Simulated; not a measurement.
## Run report: CsPbBr3, single-point calculation

CsPbBr3 (P1, 5 atoms in the cell), computed with DFT PBE, scalar-relativistic, plane waves, PAW, no spin polarisation.

The structure derives from an entry of the Crystallography Open Database. Figures and captions count atoms from 1; the log counts them from 0 in places.

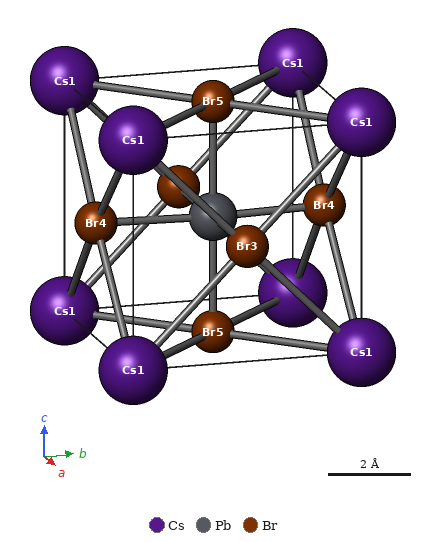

Fig. 1: The input geometry (ball-and-stick view of the cell of the calculation, seen slightly off an axis; atoms are numbered from 1 in the order of the input). An atom can appear more than once, as a periodic image.

## Summary

| quantity | value |
| --- | --- |
| outcome | converged |
| space group (tolerance 0.01 Å) | P1 (1) |
| electrons treated | 44 |
| free energy | −25933.1717 eV |
| Fermi energy | 4.603 eV |
| gap on the k-point mesh | 1.56 eV |
| pressure | 1.62 GPa |
| largest force (length of the vector) | 0.274 eV/Å |
| hardware | 2 threads of Arm Neoverse N1, 98 GiB of memory available, shared host |
| wall time | 42 s (CPU time 83 s) |
| peak memory | 0.47 GiB |

## Remarks

Spin–orbit coupling is left out, which matters for Pb.

## Input file
```yaml
crystal:
  lattice:
    - [5.87, 0.0, 0.0]
    - [0.0, 5.87, 0.0]
    - [0.0, 0.0, 5.87]
  atoms:
    - { symbol: Cs, position: [0.0, 0.0, 0.0] }
    - { symbol: Pb, position: [0.5, 0.5, 0.5] }
    - { symbol: Br, position: [0.0, 0.5, 0.5] }
    - { symbol: Br, position: [0.5124648033, -0.0163441422, 0.5151818105] }
    - { symbol: Br, position: [0.5, 0.5, 0.0] }
basis:
  ecutwfc: 420
  fft_grid_basis: typed
kpoints:
  mp_grid: { grid: [4, 4, 4] }
hamiltonian:
  xc: pbe
  pseudopotentials: { kind: paw }
scf:
  occupations: { method: gaussian, width: 0.05 }
output:
  forces: true
  stress: true
  eigenvalues: true
  bader: true
  write_density: true
  volumetric_format: npy
```

Run as:
```bash
dft run input.yaml --threads 2 --pin off --max-ram 4096MiB --backend cpu --events-out ev --progress --plain --runs-dir out
```

## Log
```
Engine: dft, aarch64-unknown-linux-gnu
Pseudopotentials: kind: paw
Pseudopotential: Cs, paw, valence charge 9, recommended cutoff 420 eV (normal), Cs.paw
Pseudopotential: Pb, paw, valence charge 14, recommended cutoff 420 eV (normal), Pb.paw
Pseudopotential: Br, paw, valence charge 7, recommended cutoff 420 eV (normal), Br.paw
Functional definition: PBE
  parameter kappa = 0.804
  parameter beta = 0.06672455060314922
  exchange = pbe_x(kappa = kappa, mu = beta*pi^2/3)
  correlation = pbe_c(beta = beta)
Crystal: 5 atoms, lattice volume = 202.262 Å³
Basis set: ecut = 420 eV, 3911 PW (Γ), exchange–correlation on 80×80×80 points (8 copies of the dense FFT grid, shifted against one another)
Bands: 27, of which v1, the nominal top of the filled ones, is band 22 counted from 1 (21 counted from 0)
Symmetry: 1 space group operations
Space group: P1 (ITA 1), of the structure as read, at distance tolerance 5.9e-5 Å
k-points: 36 of 64 (time reversal used)
Non-local potential: Cs, projectors of the file, l = 0: 3, l = 1: 2, l = 2: 2, l = 3: 2
Non-local potential: Pb, projectors of the file, l = 0: 2, l = 1: 2, l = 2: 2, l = 3: 2
Non-local potential: Br, projectors of the file, l = 0: 2, l = 1: 2, l = 2: 2
PAW form: soft (Blöchl's): semilocal exchange-correlation on the pseudo side does not see the compensation charge
PAW one-centre angular grid: Cs, 194 points (default); XC on 64 Gauss nodes
PAW one-centre angular grid: Pb, 590 points (default); XC on 64 Gauss nodes
PAW one-centre angular grid: Br, 110 points (default); XC on 64 Gauss nodes
Initial density: superposition of atomic densities (neutral atoms: chi_scale 0, normalization atom), corrected by the library's trained network
Initial wavefunctions: pseudopotential atomic-orbital guess
Functional: x = pbe(κ = 0.804, μ = 0.2195149727645171), c = pbe(β = 0.06672455060314922)
SCF iter   1: F=—  HF=-25933.171983 eV  |F-HF|=—  |Δ(HF+E_count)|=         —  Δρ=6.18e-4  dr2=1.06e-3  ethr=1.77e-3  ⟨swp⟩=7.6  Hψ=5208  notcnv=0
preconditioner: auto → Resta (q_TF=auto, 2.116 Å⁻¹)  ε∞=2.7  [insulator: Δε(μ)=1.568 eV  Ē_g=12.809 eV  σ=0.050 eV  W_gap=1.00  n_scr=26 (ndim 8)  ℏωp=16.9 eV  f_vac=0.049  D(μ)=0.00/eV (n_scr^D=0)  ε∞_Penn≈2.7]
SCF iter   2: F=—  HF=-25933.171584 eV  |F-HF|=—  |Δ(HF+E_count)|=   3.99e-4  Δρ=3.18e-4  dr2=2.14e-4  ethr=2.41e-6  ⟨swp⟩=3.4  Hψ=2594  notcnv=0  defer=1
SCF iter   3: F=—  HF=-25933.171651 eV  |F-HF|=—  |Δ(HF+E_count)|=   6.70e-5  Δρ=9.72e-5  dr2=1.24e-5  ethr=4.86e-7  ⟨swp⟩=2.0  Hψ=1692  notcnv=0  defer=1
SCF iter   4: F=—  HF=-25933.171686 eV  |F-HF|=—  |Δ(HF+E_count)|=   3.53e-5  Δρ=3.42e-5  dr2=1.90e-6  ethr=2.81e-8  ⟨swp⟩=2.5  Hψ=1639  notcnv=0  defer=1
iter 5 did not close the SCF: its close was put off for the readings that it lacked (scf_convergence_deferred on its scf_iter line)
SCF iter   5: F=-25933.171692 eV  HF=-25933.171692 eV  |F-HF|=2.13e-7  |Δ(HF+E_count)|=   5.41e-6  Δρ=5.15e-6  dr2=8.29e-8  ethr=4.32e-9  ⟨swp⟩=2.0  Hψ=1553  notcnv=0  defer=1
SCF iter   6: F=-25933.171692 eV  HF=-25933.171692 eV  |F-HF|=5.60e-9  |Δ(HF+E_count)|=   2.45e-7  Δρ=1.23e-6  dr2=4.88e-9  ethr=1.88e-10  ⟨swp⟩=8.7  Hψ=5153  notcnv=0
SCF 1 converged in 6 iterations: F = -25933.171692 eV  dr2 = 4.88e-9
  greatest PAW one-centre occupation: 0.982 electrons in one spin orbital (limit 2), on the Pb atom at site 1 (counted from 0), in its partial waves of l = 2
```

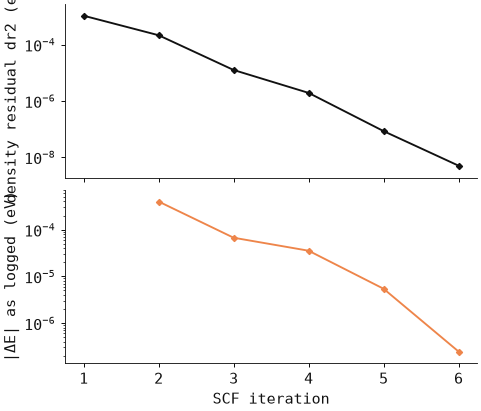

Fig. 2: Convergence of the self-consistent field: density residual dr2 and size of the energy change against the SCF iteration. The residual falls at every step.

```
SCF converged after 6 iterations
Free energy (F): -25933.171692 eV
Harris-Foulkes:  -25933.171692 eV  (|F-HF|=5.60e-9)
Internal energy: -25933.171692 eV  (E = F + TS)
E sigma→0 (E₀):  -25933.171692 eV
Fermi energy:    4.603482 eV
--- Per-component energies (eV) ---
  E_band       = -240.106163
  E_kinetic    = 830.441859
  E_local      = -2662.157954  (includes V_loc(G=0)·N_el)
  E_nonlocal   = 591.233534
  E_hartree    = 978.408774
  E_xc         = -1190.092530
  E_vxc        = -571.155825  (∫ρ·V_xc dr)
  E_paw        = -22209.383470  (= ΣΔE_a)
  E_vpaw       = -385.284892  (= ΣTr[D̂ρ^β])
  E_aug_tail   = 0.000048  (compensation charges beyond the density's cutoff)
  E_ewald      = -2271.621953
  E_smearing   = -0.000000  (= −TS)
  E_closure    = 0.000000  (closes the sum)
  Σ components = -25933.171692   (vs F -25933.171692, Δ=0.00e0)
--- Forces (eV/Å), atoms counted from 1 ---
  atom   1  Cs    -0.00231703    -0.00722149    -0.00296293
  atom   2  Pb    -0.00735715    -0.22529715    -0.00898545
  atom   3  Br     0.01629353    -0.02060772    -0.00522231
  atom   4  Br    -0.00231315     0.27403498    -0.00274043
  atom   5  Br    -0.00430937    -0.02092401     0.01990709
  max |Σ_I F_I| component: 1.54e-5 eV/Å
--- Stress (GPa, compression-positive) ---
        1.591474      -0.009257       0.004075
       -0.009257       1.685024      -0.011334
        0.004075      -0.011334       1.593323
  P = ⅓ Tr σ = 1.6233 GPa (16.233 kbar)
--- Band table (eV; the first three rows and the last of 36) ---
  k-point 0: bands = ["-17.6513", "-13.0615", "-13.0558", "-12.8938", "-12.8922", "-12.8917", "-11.0008", "-10.2751", "-10.2648", "-4.4500", "-4.4496", "-4.4483", "-3.1462", "-0.5179", "-0.5161", "-0.4987", "1.6470", "1.6523", "1.6624", "1.7707", "1.7761", "1.7847", "6.8317", "7.9184", "7.9202", "8.6516", "8.6773"]
  k-point 1: bands = ["-17.6508", "-13.0602", "-13.0255", "-12.8942", "-12.8926", "-12.8919", "-10.9314", "-10.3950", "-10.2713", "-4.4445", "-4.4432", "-4.4418", "-3.5977", "-0.4724", "-0.4613", "0.4304", "1.5544", "1.5901", "1.6168", "1.7034", "1.7207", "1.8255", "7.3980", "8.1294", "8.3099", "8.3691", "8.8339"]
  k-point 2: bands = ["-17.6502", "-13.0601", "-12.9934", "-12.8946", "-12.8931", "-12.8920", "-10.7884", "-10.5972", "-10.2705", "-4.4382", "-4.4373", "-4.4358", "-3.9061", "-0.4240", "-0.4123", "0.9948", "1.4751", "1.5146", "1.5631", "1.6549", "1.6763", "2.4135", "6.4130", "8.2704", "8.8630", "8.9349", "9.1151"]
  k-point 35: bands = ["-17.6485", "-12.9599", "-12.9530", "-12.8959", "-12.8942", "-12.8939", "-10.6171", "-10.5944", "-10.5937", "-5.1496", "-4.4842", "-4.4841", "-4.4828", "0.9369", "0.9381", "0.9516", "1.5362", "1.5615", "2.1325", "2.1422", "2.1498", "3.8255", "5.3815", "5.3857", "5.4342", "8.3276", "8.9982"]
--- Bader charges: 5 sites ---
  site symbol  charge [e]  shift [e]
     0     Cs      0.8811     0.0000
     1     Pb      1.1201     0.0000
     2     Br     -0.6686     0.0000
     3     Br     -0.6640     0.0000
     4     Br     -0.6686     0.0000
  estimated error of the sums over rays = 3.9e-4 e
```

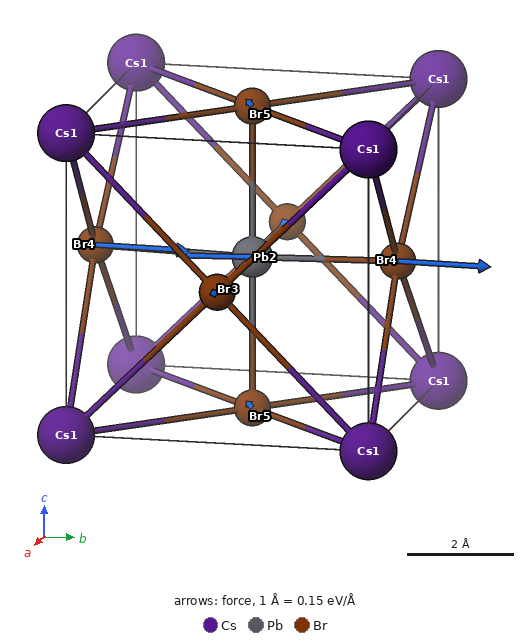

Fig. 3: Forces on the atoms as blue arrows (ball-and-stick view of the cell of the calculation, seen slightly off an axis; atoms are numbered from 1 in the order of the input); the smallest are left out. The largest act on Br4 (0.27 eV/Å); Pb2 (0.23 eV/Å). The geometry is not a stationary point of this energy.

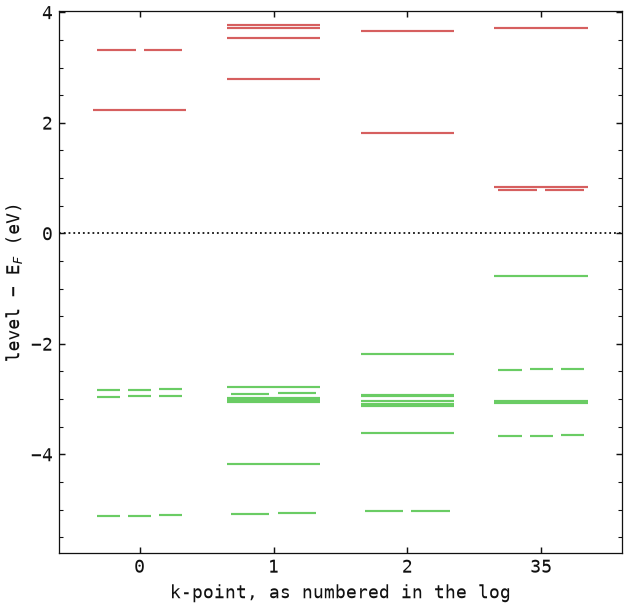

Fig. 4: Kohn–Sham levels near the Fermi level (dotted) at the few k-points that the log prints; levels within 0.02 eV of each other stand side by side. Among these points the highest filled and lowest empty levels are 1.56 eV apart, which is the gap on the mesh.
